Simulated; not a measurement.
# Exchange couplings of NiCl₂

NiCl₂ (space group R3̄m, No. 166), a = 3.543 Å and c = 17.335 Å. The couplings belong to the antiferromagnetic state, computed with PBEsol+U (a plane-wave cutoff of 420 eV and 5 × 10 × 10 k-points for the magnetic cell of 6 atoms), with U = 6 eV on Ni d; the moments are 1.69 μB on Ni, counted near the atoms alone. They come from small turns of the moments, whose directions were held while everything else could respond. J is defined by E = −Σ J(ij) e(i)·e(j), with unit vectors along the moments and each pair counted twice, so positive values favour parallel moments.

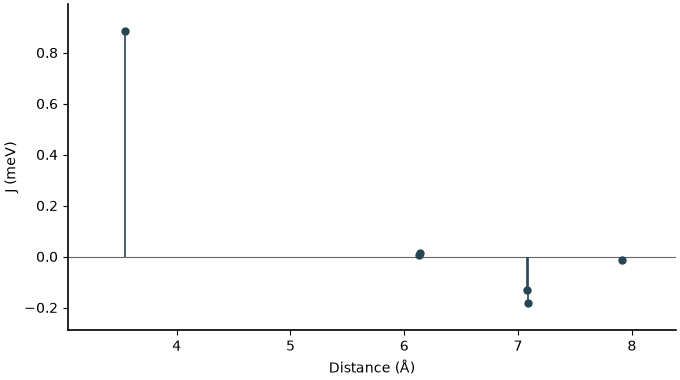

Pairs Ni–Ni at 3.54 Å (6 neighbours) have the strongest coupling: 0.88 meV, which favours parallel moments. The next strongest, −0.18 meV at 7.09 Å, favours antiparallel moments. No pair farther apart than 7.09 Å has more than a tenth of the largest coupling (pairs were taken out to 11.8 Å). Not all pairs are satisfied: 16 % of the summed |J| works against the order that the crystal takes in this run. As a check, the couplings were set against total energies of other collinear orders: the costliest of the three lies 8.66 meV a magnetic atom above this state in self-consistent runs, and 8.78 meV by the couplings. Whether the real crystal orders in this way isn't compared here.

Run times and hardware (PBEsol+U, spin-polarised, NiCl2, cutoff 420 eV), all on 4 threads of Arm Neoverse V1, shared host:

| run | atoms | k-mesh | wall time |
| --- | --- | --- | --- |
| SCF | 3 | 10×10×10 | 39 s |
| SCF | 6 | 10×5×10 | 24 s |
| SCF | 6 | 10×10×5 | 22 s |
| SCF, exchange couplings and bands, from a saved state | 6 | 5×10×10 | 26 min |

Each time is that of one step. Some steps read the files of earlier runs, which need not all be listed here.
